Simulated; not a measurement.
**AlGaN2: single-point calculation**

- system: AlGaN2 (Cc, 16 atoms in the cell)
- method: DFT, r2SCAN, plane waves, PAW, no spin polarisation

The structure derives from a Materials Project entry. Figures and captions count atoms from 1; the log counts them from 0 in places.

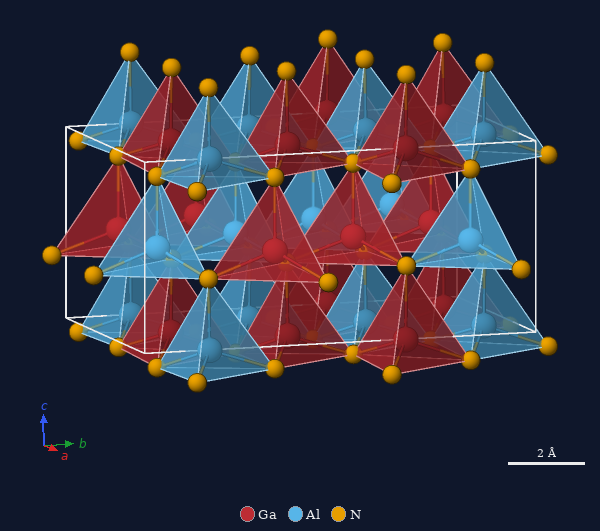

The structure as given in the input (polyhedral view of the cell 2 times as large as that of the calculation, set on its symmetry axes, seen slightly off an axis; polyhedra are completed across the faces of the cell). An atom can appear more than once, as a periodic image.

Results in brief:

```tsv
quantity	value
outcome	converged
space group (tolerance 0.01 Å)	Cc (9)
electrons treated	104
free energy	−20419.3453 eV
Fermi energy	9.513 eV
gap on the k-point mesh	3.31 eV
pressure	−5.36 GPa
largest force (length of the vector)	0.093 eV/Å
hardware	2 threads of Arm Neoverse V1, 24 GiB of memory available, shared host
wall time	2.5 min (CPU time 5 min)
peak memory	1.7 GiB
```

Remarks:

Settings chosen away from the usual ones: accuracy set to high; hamiltonian.xc set to r2scan (from pbe); basis.ecutwfc removed. The cell is under a tension of 5.4 GPa at this level, so it is not at its equilibrium volume.

The input:
```yaml
crystal:
  lattice:
    - [-0.00158796, 0.0027504273, -5.1396303704]
    - [-6.3437843638, -0.0015255229, -0.0019648894]
    - [3.1732133235, 5.4931156537, -0.0019648894]
  atoms:
    - { symbol: Ga, position: [0.5011725362, 0.3328845968, 0.1650620672] }
    - { symbol: Al, position: [0.5019459848, 0.8317449641, 0.1645205459] }
    - { symbol: Ga, position: [0.5012938892, 0.334858713, 0.6689769195] }
    - { symbol: Al, position: [0.5023187749, 0.8336917574, 0.6683453775] }
    - { symbol: Ga, position: [0.0012938892, 0.6689769195, 0.334858713] }
    - { symbol: Ga, position: [0.0011725362, 0.1650620672, 0.3328845968] }
    - { symbol: Al, position: [0.0023187749, 0.6683453775, 0.8336917574] }
    - { symbol: Al, position: [0.0019459848, 0.1645205459, 0.8317449641] }
    - { symbol: "N", position: [0.1181641763, 0.3299942985, 0.1591076783] }
    - { symbol: "N", position: [0.1306406878, 0.8286358393, 0.15828001] }
    - { symbol: "N", position: [0.1158887099, 0.3376612952, 0.6747216739] }
    - { symbol: "N", position: [0.128575241, 0.8369489394, 0.6745653239] }
    - { symbol: "N", position: [0.6158887099, 0.6747216739, 0.3376612952] }
    - { symbol: "N", position: [0.6181641763, 0.1591076783, 0.3299942985] }
    - { symbol: "N", position: [0.628575241, 0.6745653239, 0.8369489394] }
    - { symbol: "N", position: [0.6306406878, 0.15828001, 0.8286358393] }
kpoints:
  mp_grid: { grid: [6, 6, 6] }
hamiltonian:
  xc: r2scan
scf:
  occupations: { method: gaussian, width: 0.02 }
output:
  forces: true
  eigenvalues: true
  stress: true
accuracy: high
```

Command:
```bash
dft run input.yaml --threads 2 --pin off --max-ram 5120MiB --backend cpu --events-out ev --progress --plain --runs-dir out
```

What the program printed:
```
Engine: dft, aarch64-unknown-linux-gnu
Pseudopotentials: kind: paw
Pseudopotential: Ga, paw, valence charge 13, recommended cutoff 500 eV (meta_gga), Ga.paw
Pseudopotential: Al, paw, valence charge 3, recommended cutoff 500 eV (meta_gga), Al.paw
Pseudopotential: N, paw, valence charge 5, recommended cutoff 500 eV (meta_gga), N.paw
Functional definition: r2SCAN
  parameter k0 = 0.174
  parameter k1 = 0.065
  parameter a1 = 4.9479
  exchange = r2scan_x(k0 = k0, k1 = k1, a1 = a1)
  correlation = r2scan_c
Crystal: 16 atoms, lattice volume = 179.076 Å³
Basis set: ecut = 500 eV, 4525 PW (Γ), exchange–correlation on 225×270×270 points (125 copies of the dense FFT grid, shifted against one another)
Bands: 68, of which v1, the nominal top of the filled ones, is band 52 counted from 1 (51 counted from 0)
Symmetry: 2 space group operations
Space group: Cc (ITA 9), of the structure as read, at distance tolerance 5.6e-5 Å
k-points: 68 of 216 (time reversal used)
Non-local potential: Ga, projectors of the file, l = 0: 2, l = 1: 2, l = 2: 3, l = 3: 1
Non-local potential: Al, projectors of the file, l = 0: 2, l = 1: 2, l = 2: 1
Non-local potential: N, projectors of the file, l = 0: 2, l = 1: 2, l = 2: 1
PAW form: soft (Blöchl's): semilocal exchange-correlation on the pseudo side does not see the compensation charge
PAW frozen core: Ga, regenerated for the run's functional (the file was generated under x = pbe(κ = 0.804, μ = 0.2195149727645171), c = pbe(β = 0.06672455060314922))
PAW frozen core: Al, regenerated for the run's functional (the file was generated under x = pbe(κ = 0.804, μ = 0.2195149727645171), c = pbe(β = 0.06672455060314922))
PAW frozen core: N, regenerated for the run's functional (the file was generated under x = pbe(κ = 0.804, μ = 0.2195149727645171), c = pbe(β = 0.06672455060314922))
PAW one-centre angular grid: Ga, 590 points (default); XC on 160 Gauss nodes
PAW one-centre angular grid: Al, 302 points (default); XC on 160 Gauss nodes
PAW one-centre angular grid: N, 302 points (default); XC on 160 Gauss nodes
Initial density: superposition of atomic densities (neutral atoms: chi_scale 0, normalization atom), corrected by the library's trained network
Initial wavefunctions: pseudopotential atomic-orbital guess
Functional: x = r2scan, c = r2scan; τ floored in thin density (d = 2e-4 eV/Å³)
SCF iter   1: F=—  HF=-20418.963938 eV  |F-HF|=—  |Δ(HF+E_count)|=         —  Δρ=9.76e-3  dr2=9.46e-2  dr2_τ=9.25e-1  ethr=1.77e-3  ⟨swp⟩=6.1  Hψ=18985  notcnv=0  defer=201
preconditioner: auto → Resta (q_TF=auto, 2.492 Å⁻¹)  ε∞=3.9  [insulator: Δε(μ)=3.263 eV  Ē_g=16.551 eV  σ=0.020 eV  W_gap=1.00  n_scr=46 (ndim 8)  ℏωp=28.3 eV  f_vac=0.000  D(μ)=0.00/eV (n_scr^D=0)  ε∞_Penn≈3.9]
SCF iter   2: F=—  HF=-20419.350438 eV  |F-HF|=—  |Δ(HF+E_count)|=   3.87e-1  Δρ=5.26e-3  dr2=3.67e-2  dr2_τ=7.56e-4  ethr=9.10e-5  ⟨swp⟩=3.0  Hψ=9846  notcnv=0  defer=619
SCF iter   3: F=—  HF=-20419.346085 eV  |F-HF|=—  |Δ(HF+E_count)|=   4.35e-3  Δρ=3.05e-3  dr2=8.34e-3  dr2_τ=4.64e-4  ethr=3.52e-5  ⟨swp⟩=2.7  Hψ=7323  notcnv=0  defer=143
automatic band count: iteration 3 solves 61 bands in place of 68: the levels show a gap, and the empty bands left out lie too high to hold charge; the band table lists the bands solved (type scf.n_extra_bands for more)
SCF iter   4: F=—  HF=-20419.345348 eV  |F-HF|=—  |Δ(HF+E_count)|=   7.37e-4  Δρ=3.22e-4  dr2=1.84e-4  dr2_τ=8.22e-5  ethr=8.02e-6  ⟨swp⟩=3.0  Hψ=7982  notcnv=0  defer=143
SCF iter   5: F=—  HF=-20419.345376 eV  |F-HF|=—  |Δ(HF+E_count)|=   2.79e-5  Δρ=1.52e-4  dr2=2.32e-5  dr2_τ=3.40e-6  ethr=1.77e-7  ⟨swp⟩=2.0  Hψ=7531  notcnv=0  defer=143
SCF iter   6: F=—  HF=-20419.345327 eV  |F-HF|=—  |Δ(HF+E_count)|=   4.88e-5  Δρ=5.47e-5  dr2=5.95e-6  dr2_τ=6.88e-7  ethr=2.23e-8  ⟨swp⟩=2.0  Hψ=7012  notcnv=0  defer=143
SCF iter   7: F=—  HF=-20419.345327 eV  |F-HF|=—  |Δ(HF+E_count)|=   5.52e-7  Δρ=1.76e-5  dr2=6.51e-7  dr2_τ=4.76e-8  ethr=5.72e-9  ⟨swp⟩=2.0  Hψ=5598  notcnv=0  defer=143
iter 8 met the thresholds in force, and the SCF goes on for the forces or the stress (scf.convergence.dr2_threshold)
SCF iter   8: F=-20419.345327 eV  HF=-20419.345327 eV  |F-HF|=1.78e-8  |Δ(HF+E_count)|=   4.55e-8  Δρ=4.76e-6  dr2=4.32e-8  dr2_τ=3.28e-9  ethr=9.62e-11  ⟨swp⟩=10.0  Hψ=17558  notcnv=0
SCF iter   9: F=—  HF=-20419.345327 eV  |F-HF|=—  |Δ(HF+E_count)|=   1.70e-9  Δρ=1.20e-6  dr2=2.90e-9  dr2_τ=1.78e-10  ethr=4.16e-11  ⟨swp⟩=2.0  Hψ=6568  notcnv=0
SCF iter  10: F=—  HF=-20419.345327 eV  |F-HF|=—  |Δ(HF+E_count)|=  4.15e-10  Δρ=7.47e-7  dr2=9.74e-10  dr2_τ=1.49e-10  ethr=2.79e-12  ⟨swp⟩=2.0  Hψ=7401  notcnv=0
SCF iter  11: F=-20419.345327 eV  HF=-20419.345327 eV  |F-HF|=3.64e-12  |Δ(HF+E_count)|=  2.15e-10  Δρ=1.00e-7  dr2=1.13e-11  dr2_τ=5.05e-13  ethr=1.00e-12  ⟨swp⟩=3.0  Hψ=15820  notcnv=0
SCF 1 converged in 11 iterations: F = -20419.345327 eV  dr2 = 1.13e-11
  greatest PAW one-centre occupation: 0.995 electrons in one spin orbital (limit 2), on the Ga atom at site 0 (counted from 0), in its partial waves of l = 2
```

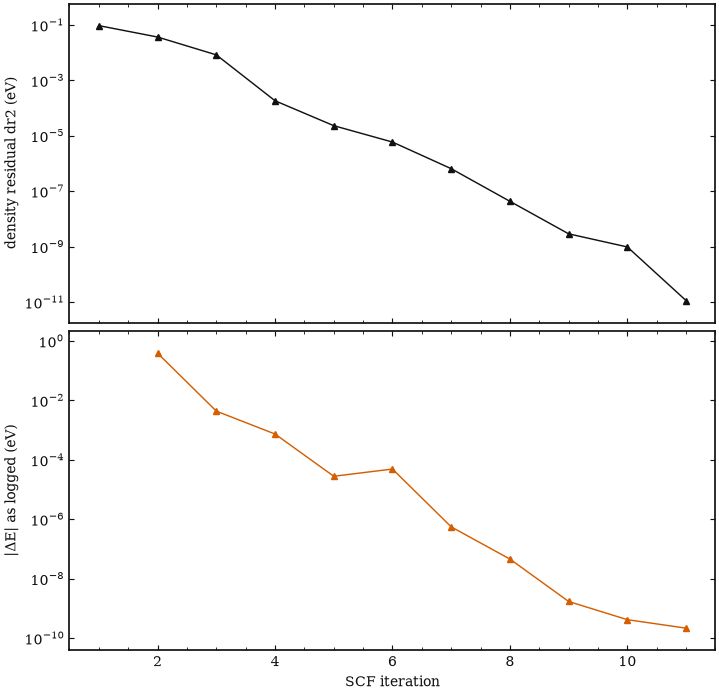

Convergence of the self-consistent field: density residual dr2 and size of the energy change against the SCF iteration. The residual falls at every step.

```
SCF converged after 11 iterations
Free energy (F): -20419.345327 eV
Harris-Foulkes:  -20419.345327 eV  (|F-HF|=3.64e-12)
Internal energy: -20419.345327 eV  (E = F + TS)
E sigma→0 (E₀):  -20419.345327 eV
Fermi energy:    9.512588 eV
--- Per-component energies (eV) ---
  E_band       = -80.193926
  E_kinetic    = 1621.467441
  E_local      = -10168.123260  (includes V_loc(G=0)·N_el)
  E_nonlocal   = 2121.897306
  E_hartree    = 4619.540443
  E_xc         = -879.295014
  E_vxc        = -1046.843356  (∫ρ·V_xc dr)
  E_paw        = -10959.224625  (= ΣΔE_a)
  E_vpaw       = -1904.515630  (= ΣTr[D̂ρ^β])
  E_aug_tail   = -0.000019  (compensation charges beyond the density's cutoff)
  E_vtau       = 56.842546  (kinetic-family band-sum trace: ∫τ·v_τ [+ j·A + Jᵃ·Aᵃ] dr)
  E_ewald      = -6772.518371
  E_core_change = -3.089228  (= ΣΔE_core)
  E_smearing   = -0.000000  (= −TS)
  E_closure    = -0.000000  (closes the sum)
  Σ components = -20419.345327   (vs F -20419.345327, Δ=0.00e0)
--- Forces (eV/Å), atoms counted from 1 ---
  atom   1  Ga     0.01443263     0.00766923    -0.00767186
  atom   2  Al    -0.00581715     0.01887332     0.01293828
  atom   3  Ga     0.01859251    -0.02748852    -0.01781269
  atom   4  Al    -0.00836823    -0.01049971     0.00627643
  atom   5  Ga     0.01450950    -0.02984585    -0.01781269
  atom   6  Ga    -0.01385806    -0.00866441    -0.00767186
  atom   7  Al     0.01327713     0.00199725     0.00627643
  atom   8  Al    -0.01343620     0.01447445     0.01293828
  atom   9  N      0.00297652     0.07973605    -0.02188746
  atom  10  N     -0.00132762     0.07883028     0.04985432
  atom  11  N      0.00497927    -0.07008175    -0.04505510
  atom  12  N     -0.00144580    -0.06316767     0.02335862
  atom  13  N      0.05820294    -0.03935305    -0.04505510
  atom  14  N     -0.07054171     0.03729028    -0.02188746
  atom  15  N      0.05542770    -0.03033173     0.02335862
  atom  16  N     -0.06760522     0.04056489     0.04985432
  max |Σ_I F_I| component: 3.07e-6 eV/Å
--- Stress (GPa, compression-positive) ---
       -5.366577      -0.035191       0.006379
       -0.035191      -5.325942      -0.011049
        0.006377      -0.011045      -5.374282
  P = ⅓ Tr σ = -5.3556 GPa (-53.556 kbar)
--- Band table (eV; the first three rows and the last of 68) ---
  k-point 0: bands = ["-8.2964", "-7.3246", "-7.2108", "-7.0714", "-7.0463", "-6.8257", "-6.6469", "-6.4790", "-5.5943", "-5.5922", "-5.5694", "-5.5499", "-5.5359", "-5.4960", "-5.4847", "-5.4709", "-5.4427", "-5.4417", "-5.3947", "-5.3865", "-5.3441", "-5.0888", "-4.9221", "-4.7257", "-4.6550", "-4.3553", "-4.2168", "-4.1163", "1.3231", "1.7629", "2.0289", "2.1796", "2.9231", "3.1834", "3.5016", "4.0831", "4.1998", "4.2747", "5.4840", "5.4936", "5.5134", "5.8621", "5.9186", "5.9452", "6.8583", "6.8817", "7.0125", "7.1616", "7.1674", "7.7809", "7.8405", "7.8581", "11.1671", "13.3737", "13.4740", "13.7739", "14.0467", "14.0867", "14.2833", "14.3797", "14.8872"]
  k-point 1: bands = ["-8.2226", "-7.3368", "-7.2312", "-7.0983", "-7.0283", "-6.8404", "-6.6590", "-6.4856", "-5.5977", "-5.5879", "-5.5680", "-5.5486", "-5.5311", "-5.4986", "-5.4817", "-5.4743", "-5.4445", "-5.4407", "-5.3993", "-5.3886", "-5.3467", "-5.1403", "-4.9769", "-4.7823", "-4.6467", "-4.3658", "-4.1929", "-4.0514", "1.4352", "1.9160", "2.1948", "2.3551", "3.0428", "3.3129", "3.5997", "3.8835", "4.1038", "4.2431", "5.2043", "5.2479", "5.5693", "5.9634", "5.9998", "6.2402", "6.5053", "6.7353", "6.7863", "6.8956", "7.1371", "7.3360", "7.7716", "7.8144", "11.6386", "13.7054", "13.8456", "14.0441", "14.1275", "14.3230", "14.4387", "14.5720", "15.0324"]
  k-point 2: bands = ["-8.0183", "-7.4506", "-7.2628", "-7.1337", "-6.9889", "-6.8778", "-6.6814", "-6.4977", "-5.5964", "-5.5835", "-5.5603", "-5.5466", "-5.5221", "-5.5021", "-5.4853", "-5.4730", "-5.4475", "-5.4399", "-5.4110", "-5.3919", "-5.3519", "-5.2979", "-5.0250", "-4.8563", "-4.5987", "-4.3815", "-4.1395", "-4.0090", "1.7473", "2.3051", "2.5663", "2.7773", "3.2300", "3.3034", "3.5493", "4.0041", "4.1911", "4.3154", "4.6399", "4.7884", "5.4695", "5.7907", "6.0990", "6.1147", "6.2260", "6.3112", "6.3944", "6.5488", "6.8302", "7.2117", "7.6171", "7.7081", "12.5546", "13.8458", "14.1577", "14.2711", "14.5259", "14.8853", "15.1799", "15.3076", "15.5696"]
  k-point 67: bands = ["-7.3752", "-7.3752", "-7.2298", "-7.2298", "-6.9036", "-6.9036", "-6.6980", "-6.6980", "-5.5765", "-5.5765", "-5.5590", "-5.5590", "-5.4789", "-5.4789", "-5.4674", "-5.4674", "-5.4488", "-5.4488", "-5.4289", "-5.4289", "-5.2740", "-5.2740", "-5.1215", "-5.1215", "-4.6123", "-4.6123", "-4.5171", "-4.5171", "2.3433", "2.3433", "2.4246", "2.4246", "3.6689", "3.6689", "3.7257", "3.7257", "4.7538", "4.7538", "4.7749", "4.7749", "6.0408", "6.0408", "6.0698", "6.0698", "6.5773", "6.5773", "6.6084", "6.6084", "6.7703", "6.7703", "6.8106", "6.8106", "14.0543", "14.0543", "14.1209", "14.1209", "14.8115", "14.8115", "14.8901", "14.8901", "16.2751"]
```

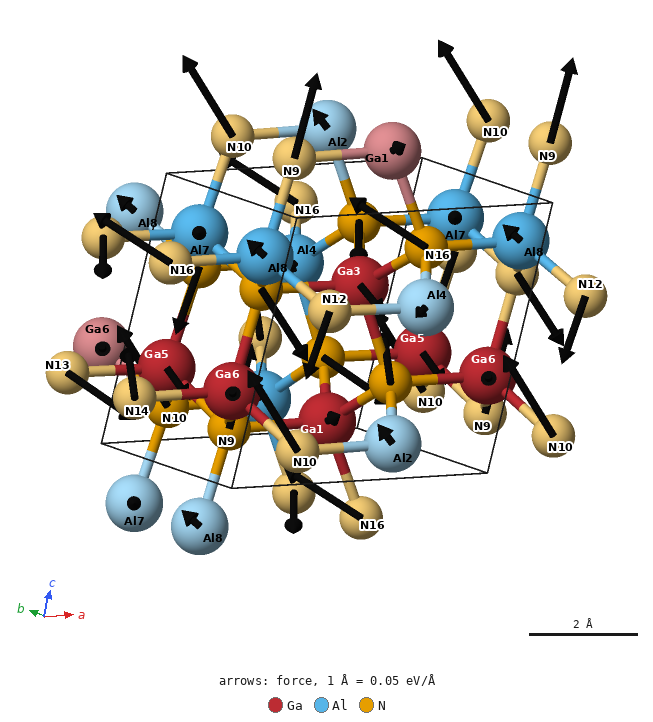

Forces on the atoms as black arrows (ball-and-stick view of the cell of the calculation, seen slightly off an axis; neighbours outside the cell are drawn fainter; atoms are numbered from 1 in the order of the input). The largest act on N10, N16 (0.09 eV/Å); N9, N11, N13, N14 (0.08 eV/Å); N12, N15 (0.07 eV/Å); Ga3, Ga5 (0.04 eV/Å). The geometry is not a stationary point of this energy.

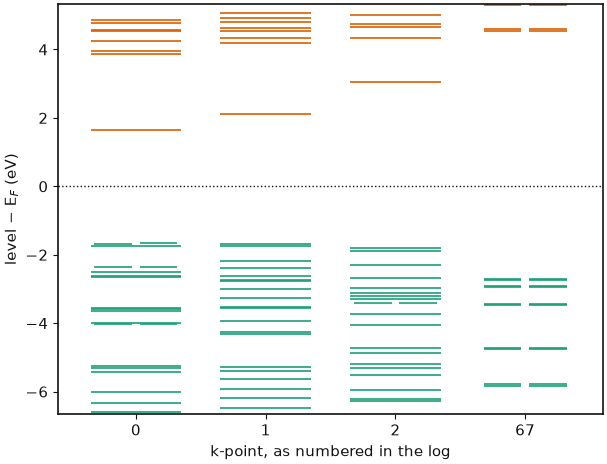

Kohn–Sham levels near the Fermi level (dotted) at the few k-points that the log prints; levels within 0.02 eV of each other stand side by side. Among these points the highest filled and lowest empty levels are 3.31 eV apart, which is the gap on the mesh.
